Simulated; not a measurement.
# P_F (−1) in a 54-atom cell of LiF (Fm-3m), part 2 of 2

Aim: the structure, spin and electronic states of P_F in LiF (Fm-3m) with charge −1. The model is a cell of 54 host atoms with 1 F taken out and 1 P put in.

Plane-wave PAW DFT, PBEsol; relaxation and single points of a defect supercell at fixed charge in a uniform background.

So far: Set-up; Geometry, PBEsol.

### Step 2. Geometry, PBEsol (continued)

Level of this step: plane-wave PAW DFT, PBEsol; relaxation of all atoms of a defect supercell at fixed charge in a uniform background; PAW set soft_1.

The steps of the relaxation:

```csv
step,energy less that of the first step (eV),largest force component (eV/Å)
1,0.0000,2.9688
2,-1.9806,1.8482
3,-3.1172,0.1726
4,-3.0950,0.1789
5,-3.1498,0.0375
6,-3.1513,0.0268
7,-3.1525,0.0120
```

Relaxation step 4 was tried and not accepted.

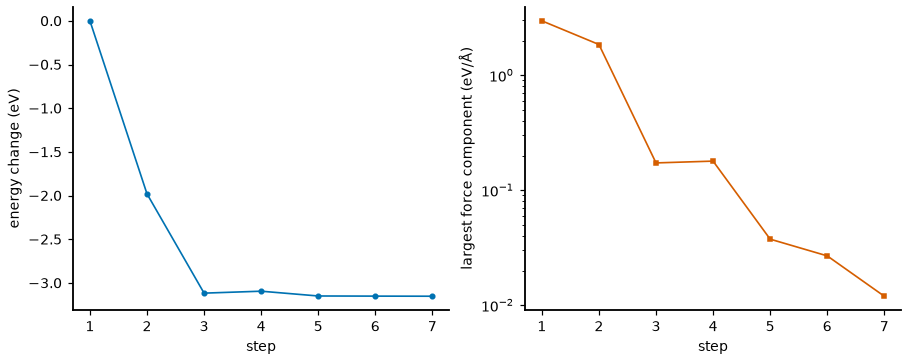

Energy and largest force along the relaxation.

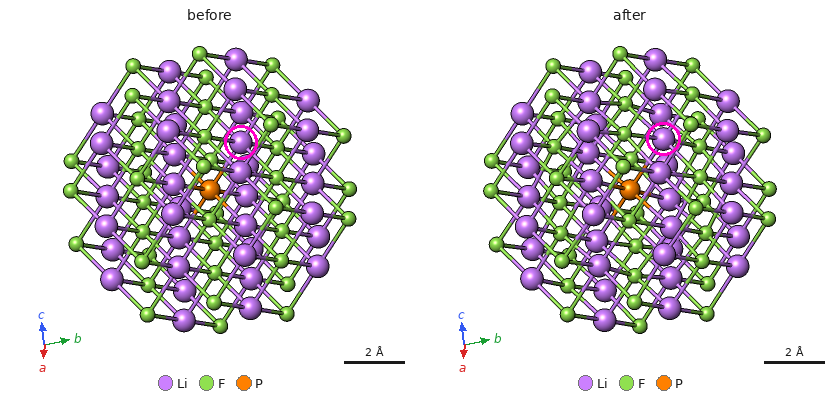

Before and after: the atoms that start within 5 Å of the centre. Li35, which moves most, is ringed if it is among them.

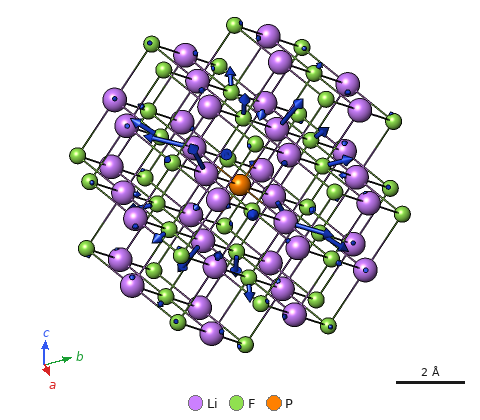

Displacements in the relaxation from the typed sites near the centre, exaggerated, the mean shift taken out; the longest in the cell stands for 0.23 Å.

The atoms that moved most (Å, from the sites as typed, ahead of the random displacement, the mean shift of all atoms taken out):

| atom | dx | dy | dz | length |
| --- | --- | --- | --- | --- |
| Li35 | 0.197 | 0.097 | 0.081 | 0.234 |
| Li29 | -0.082 | 0.090 | -0.196 | 0.231 |
| Li33 | -0.095 | -0.195 | 0.058 | 0.225 |
| Li45 | -0.193 | -0.088 | -0.070 | 0.224 |
| Li47 | 0.095 | 0.193 | -0.038 | 0.218 |
| Li51 | 0.068 | -0.086 | 0.188 | 0.218 |
| F24 | 0.000 | 0.107 | -0.116 | 0.158 |
| F30 | 0.112 | 0.111 | 0.003 | 0.158 |

The largest force component ends at 0.0120 eV/Å, within the tolerance of 0.02 eV/Å. The energy fell by 3.15 eV, counted from the randomly displaced start.

Neighbours of P28 at the end:

```
atom  distance (Å)
Li29         2.196
Li33         2.199
Li51         2.200
Li47         2.201
Li35         2.201
Li45         2.203
 F16         2.934
 F12         2.935
 F40         2.937
 F44         2.943
 F10         2.947
 F46         2.953
 F24         2.988
 F22         2.988
 F34         2.990
 F26         2.990
```

### Step 3. Single point

Defect states can disperse in a cell of this size, so the energy is taken again at a 2×2×2 shifted mesh, on the relaxed structure. This run also reports how far each state near the gap is spread, and the spin density at the nuclei.

The sampling is now a 2×2×2 shifted mesh.

File qm1_M1.point/input.yaml:

```yaml
crystal:
  checkpoint: "../qm1_M1.relax.run"
  host: checkpoint
total_charge: -1
basis:
  ecutwfc: 420
  xc_grid: 2
hamiltonian:
  xc: pbesol
  pseudopotentials: { kind: paw, paw: { folder: soft_1 }, xc_functional: pbe }
kpoints:
  mp_grid: { grid: [2, 2, 2], shift: [0.5, 0.5, 0.5] }
magnetization:
  spin_polarized: true
  initial_magnetization: 1
  spin_locking: { lock_magnetization: hard }
scf:
  occupations: { method: fermi_dirac, width: 0.01 }
  max_iter: 100
output:
  forces: true
  eigenvalues: true
  charged_corrections:
    epsilon: 2.09
    static_epsilon: 9.46
    defect_position: [0.5, 0.5, 0.5]
  eigenstates: { localisation: true }
  populations: true
  efg: {}
checkpoint:
  read: "../qm1_M1.relax.run"
  write: "../qm1_M1.point.run"
  compress: false
  write_wavefunctions: false
  write_every: 100000
```

Launch:

```console
> dft run input.yaml --threads 4 --pin off --max-ram 7536MiB --backend cpu --events-out ev --progress --plain --runs-dir out
```

Numbers of over 12 decimals in the logs are rounded to 6 here.

Log:

```text
[...]
crystal.checkpoint: the structure is that of <dir>, a `relax` run, at its step 7: its result, under pbesol at a charge of -1 e; 54 atoms read, 0 with a starting moment; crystal.structure_sha256 for this input is
[...]
Crystal: 54 atoms, lattice volume = 434.138 Å³
Basis set: ecut = 420 eV, 8441 PW (Γ), exchange–correlation on 120×120×120 points (8 copies of the dense FFT grid, shifted against one another)
Bands: 189, of which v1, the nominal top of the filled ones, is band 135 counted from 1 (134 counted from 0)
Symmetry: 1 space group operations
[...]
k-points: 4 of 8 (time reversal used)
[...]
Stability of the state it starts from, as read at its close in the collinear treatment: not read negative (Ritz values of 1 − χ₀K, real part plus size of imaginary part, from 0.58 to 0.68, by its mixing steps under no symmetry); [...]
Starting moments: Σ|m| = 1 μB on 54 of 54 sites; this step starts from the density that it was given
[...]
iter 1 solved again at ethr=1.94e-6 eV; its pass at ethr=3.10e-3 eV (dr2=5.22e-3 eV) is discarded
[...]
SCF iter   8: F=-27102.322136 eV  HF=-27102.322136 eV  |F-HF|=3.75e-9  |Δ(HF+E_count)|=  8.55e-10  Δρ=8.80e-7 (↑7.24e-7 ↓8.80e-7)  dr2=6.02e-9  dr2_m=3.19e-10  M=1.000 μB ∫|m|=1.080 μB  ethr=2.91e-11  ⟨swp⟩=3.0  Hψ=3272  notcnv=0
SCF 1 converged in 8 iterations: F = -27102.322136 eV  dr2 = 6.02e-9
[...]
SCF converged after 8 iterations
[...]
Magnetization: 1.0000 μB (135.0000 up, 134.0000 down)
Absolute magnetization: 1.0808 μB (∫|ρ↑−ρ↓|, with the PAW one-centre terms)
[...]
Per-site moments (μB) at R_I (Å): [(8.317817017094392e-6, 0.809905), (0.000160219, 0.820998), (0.000349952, 0.787978), [... 51 left out ...]
Free energy (F): -27102.322136 eV
[...]
Internal energy: -27102.322136 eV  (E = F + TS)
E sigma→0 (E₀):  -27102.322136 eV
Entropy (-TS):   -0.000000 eV (-0.000 meV/atom)
Fermi energy:    6.779464 (↑ 8.481785, ↓ 6.779464) eV
[...]
--- Forces (eV/Å), atoms counted from 1 ---
  atom   1  Li     0.00002302    -0.00043976    -0.00035535
  atom   2  F     -0.00357811     0.00658463    -0.00040666
  [... 13 atoms left out ...]
  atom  16  F     -0.00499019    -0.00812447     0.01291746
  [... 11 atoms left out ...]
  atom  28  P     -0.00038281     0.00167874     0.00450037
  atom  29  Li     0.00126131     0.00851144    -0.01717566
  [... 3 atoms left out ...]
  atom  33  Li     0.01051431    -0.01041981     0.01664748
  [... 1 atom left out ...]
  atom  35  Li     0.00130249    -0.01684541    -0.00267345
  [... 4 atoms left out ...]
  atom  40  F      0.00402222     0.01230425    -0.01515622
  [... 3 atoms left out ...]
  atom  44  F      0.01004136    -0.01858956     0.00699304
  atom  45  Li    -0.00254735     0.01273456    -0.00114410
  [... 1 atom left out ...]
  atom  47  Li    -0.01200331     0.01117065    -0.02525576
  [... 3 atoms left out ...]
  atom  51  Li     0.00609399    -0.00777290     0.01529071
  [... 3 atoms left out ...]
  max |Σ_I F_I| component: 3.28e-6 eV/Å
--- PAW observables at the nuclei: V_zz in 10²¹ V/m², potentials from the cell's mean, atoms counted from 1 ---
  [... 30 lines on atoms farther from the defect left out ...]
  atom  16  F  V_zz =    -1.812467   η = 0.3465   by run symmetry: allowed
            electrostatic potential = -735.172782 V   contact ρ = 3115.299905 e/Å³   contact ρ_s (e/Å³): all electrons +0.277335, valence +0.323949
  [... 22 lines on atoms farther from the defect left out ...]
  atom  28  P  V_zz =   +21.882708   η = 0.0007   by run symmetry: allowed
[...]
atom  29  Li V_zz =    -0.258860   η = 0.2065   by run symmetry: allowed
[...]
atom  33  Li V_zz =    -0.251352   η = 0.1884   by run symmetry: allowed
[...]
atom  35  Li V_zz =    -0.241364   η = 0.2177   by run symmetry: allowed
[...]
atom  40  F  V_zz =    -1.804796   η = 0.3563   by run symmetry: allowed
[...]
atom  44  F  V_zz =    -1.901995   η = 0.3576   by run symmetry: allowed
[...]
atom  45  Li V_zz =    -0.239211   η = 0.2073   by run symmetry: allowed
[...]
atom  47  Li V_zz =    -0.249292   η = 0.1788   by run symmetry: allowed
[...]
atom  51  Li V_zz =    -0.256963   η = 0.1974   by run symmetry: allowed
[...]
--- Charged-cell corrections in eV (Makov–Payne, q = -1.000 e, ε = 2.090 of the electrons, 9.460 with the ions) ---
[...]
E_corr1          = +1.314032  (monopole, q²α_M/2εL)
  F Makov-Payne    = n/a  (the rows are of the electrons' constant alone; dft place-levels tells what screens the charge)
[...]
--- Band table (eV; the first three rows and the last of 8) ---
[...]
[... further k-points left out ...]
--- Löwdin populations: 54 sites ---
  site symbol       q [e]    m [muB]
     0     Li      2.2225     0.0001
     1      F      7.7220     0.0003
  [... 13 atoms left out ...]
    15      F      7.7178     0.0158
  [... 11 atoms left out ...]
    27      P      6.2647     0.8598
    28     Li      2.2642     0.0041
  [... 3 atoms left out ...]
    32     Li      2.2628     0.0054
  [... 1 atom left out ...]
    34     Li      2.2616     0.0066
  [... 4 atoms left out ...]
    39      F      7.7177     0.0156
  [... 3 atoms left out ...]
    43      F      7.7182     0.0145
    44     Li      2.2613     0.0068
  [... 1 atom left out ...]
    46     Li      2.2626     0.0056
  [... 3 atoms left out ...]
    50     Li      2.2638     0.0043
  [... 3 atoms left out ...]
  spilling = 0.006268 (of n_electrons = 269.000000)
```

Run time: 64 s. Hardware: 4 threads of Arm Neoverse V1, shared host; peak memory 2 GiB.

The column dr2 measures how far the density is from self-consistency, as an energy; F and HF (Harris–Foulkes) agree once it is small.

Under PBEsol at a 2×2×2 shifted mesh the largest force component on this structure is 0.04 eV/Å.

States next to the filling edge at the first k-point, on the run's own zero (eigenstates.tsv). The participation number counts the atoms that a state is spread over, of 54; bands count from 0.

```csv
spin,band,energy (eV),occupation,participation,largest share on,share
down,128,1.134,1.00,19.8,F2,0.08
down,129,1.155,1.00,14.7,F26,0.12
down,130,1.172,1.00,9.1,F10,0.21
down,131,1.182,1.00,10.3,F12,0.14
down,132,6.528,1.00,3.5,P28,0.52
down,133,6.633,1.00,3.4,P28,0.52
down,134,7.077,0.00,3.3,P28,0.53
down,135,10.599,0.00,49.2,F50,0.03
down,136,11.613,0.00,52.7,F54,0.02
down,137,11.647,0.00,45.9,P28,0.04
down,138,11.873,0.00,38.2,Li45,0.05
up,129,1.140,1.00,12.3,F26,0.13
up,130,1.148,1.00,15.3,F16,0.10
up,131,1.161,1.00,13.3,F34,0.13
up,132,5.784,1.00,3.2,P28,0.55
up,133,6.268,1.00,3.4,P28,0.52
up,134,6.371,1.00,3.4,P28,0.52
up,135,10.593,0.00,49.4,F50,0.03
up,136,11.584,0.00,44.4,P28,0.04
up,137,11.621,0.00,45.7,Li53,0.03
up,138,11.790,0.00,36.4,P28,0.06
up,139,11.816,0.00,36.5,P28,0.06
```

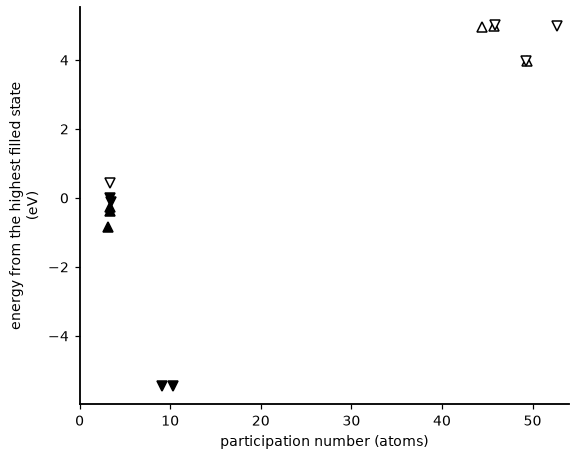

States next to the filling edge at the first k-point: energy against spread. Filled marks are occupied, open marks empty; triangles up and down are the spins.

Under PBEsol at the first k-point of a 2×2×2 shifted mesh, the highest filled state is spin down, spread over 3 of 54 atoms, and the lowest empty one, 0.44 eV above it, is spin down, spread over 3 of 54 atoms.

Löwdin populations of the atoms near the centre, and their excess over far atoms of the same element, which can also hold differences between inequivalent host sites (the log counts sites from 0):

```
atom  distance from the centre (Å)  electrons  excess
 P28                          0.01      6.265       -
Li51                          2.19      2.264   0.041
Li45                          2.20      2.261   0.038
Li47                          2.20      2.263   0.039
Li29                          2.20      2.264   0.041
Li33                          2.20      2.263   0.040
Li35                          2.21      2.262   0.038
 F40                          2.93      7.718  -0.003
```

The largest moments in the atoms' spheres: P28 0.33, F16 0.02, F40 0.02, F12 0.02, F44 0.02, F10 0.02 μB.

Isotropic hyperfine couplings from the contact spin densities (Fermi contact term with core polarisation, no dipolar part), the largest:

| atom | isotope | distance from the centre (Å) | contact spin density (e/Å³) | A (MHz) |
| --- | --- | --- | --- | --- |
| F16 | 19F | 2.94 | 0.277 | 172.9 |
| F40 | 19F | 2.93 | 0.274 | 171.1 |
| F12 | 19F | 2.95 | 0.255 | 159.3 |
| F44 | 19F | 2.93 | 0.249 | 155.0 |
| F10 | 19F | 2.96 | 0.231 | 143.9 |
| F46 | 19F | 2.94 | 0.225 | 140.6 |
| F30 | 19F | 2.99 | -0.0369 | -23.0 |
| F26 | 19F | 2.99 | -0.0368 | -23.0 |
| F34 | 19F | 2.99 | -0.0360 | -22.4 |
| F22 | 19F | 2.99 | -0.0358 | -22.3 |

From the caveats of place-levels on the PBEsol run of this state at a 2×2×2 shifted mesh, each cut to its opening words:

- charge −1 (1 μB): its alignment with the host at atomic sites is doubtful: the cell is too small to show whether the defect's potential has decayed: take a larger one

### Step 4. Summary of results

| Property | Result |
| --- | --- |
| charge | −1 |
| total moment | 1.00 μB, locked in the input |
| energy gained in the first finished relaxation of this state as set up | 3.15 eV, from the randomly displaced start |
| largest displacement from the ideal sites | 0.23 Å |
| neighbours of P28 | Li 2.20, Li 2.20, Li 2.20, Li 2.20, Li 2.20, Li 2.20 Å |
| correction by place-levels, image charge and alignment (PBEsol) | 0.03 eV |
| move of P28 off its site | 0.01 Å |
| highest filled state at the first k-point | spin down, spread over 3 of 54 atoms |
| lowest empty state at the first k-point | 0.44 eV above it, spin down, spread over 3 of 54 atoms |
| largest contact hyperfine coupling | 173 MHz (19F, F16) |

**Reading.** At charge −1 the cell relaxes by 3.15 eV from its start (a figure that depends in part on that start) in its first finished relaxation; after the last one (PBEsol) atoms stand up to 0.23 Å from the ideal sites; at the first k-point the highest filled state is spread over 3 of 54 atoms and the lowest empty one lies 0.44 eV above it. place-levels (PBEsol) holds charge −1 at 1 μB, and puts (0/−1) at 5.39 eV and (−1/−2) at 6.43 eV above the valence top, with a gap of 9.06 eV. The energy fell by 3.153 eV from the randomly displaced start; against the sites as typed, Li35 ends farthest off, by 0.23 Å, once the mean shift is taken out. Against a neutral run at the same places, place-levels reads the difference in charge as narrow (0.98 Å where it is widest against the cell, wide from 1.20 Å); the carrier so read can be that of either run. Limits: the images are only 8.5 Å apart; PBEsol makes the gap too small and tends to spread out bound carriers.

[Logs are printed without paths, hosts, clocks, repeated set-up lines and the standing remarks that a program may print on its own settings, such as how far it seeks lower states.]

[Hosts, paths, dates, database ids (printed as entryN), source tags and the programs' standing remarks are cut or masked in the printed files.]

[A defect's name tells the site on which it was built; relaxed atoms can leave that site.]

[For some hosts the program warned that the k-mesh of the response run may be too coarse for force constants and the static dielectric constant; such warnings are not shown here.]
